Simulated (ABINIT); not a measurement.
# Neighbours in SrMoO₃, shell by shell

SrMoO₃ in the cubic space group Pm3̄m, with a = 3.974 Å. This is the relaxed structure, by PBE with D3(BJ) dispersion in ABINIT.

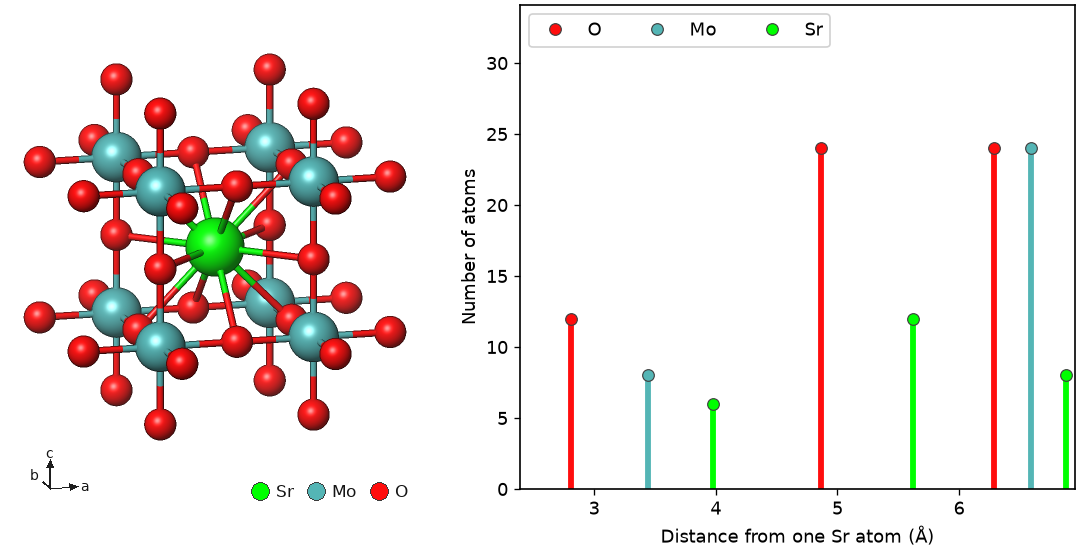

Counting outward from one Sr, the atoms come in shells: 12 O at 2.81 Å, 8 Mo at 3.44 Å, 6 Sr at 3.97 Å and 24 O at 4.87 Å. These are the distances at which a pair distribution function of the crystal peaks. The nearest other Sr atoms lie 3.97 Å away, 1.41 times as far as the first shell.

| distance (Å) | element | atoms |
| --- | --- | --- |
| 2.810 | O | 12 |
| 3.441 | Mo | 8 |
| 3.974 | Sr | 6 |
| 4.867 | O | 24 |
| 5.620 | Sr | 12 |
| 6.283 | O | 24 |
| 6.590 | Mo | 24 |
| 6.883 | Sr | 8 |

Run time: 2.3 min on 8 MPI ranks of Intel Xeon at 2.50GHz (Skylake/Cascade Lake), shared host (ABINIT, relax cell and atoms, PBE+D3(BJ), SrMoO3, 5 atoms, k-mesh 6×6×6, cutoff 544.2 eV).
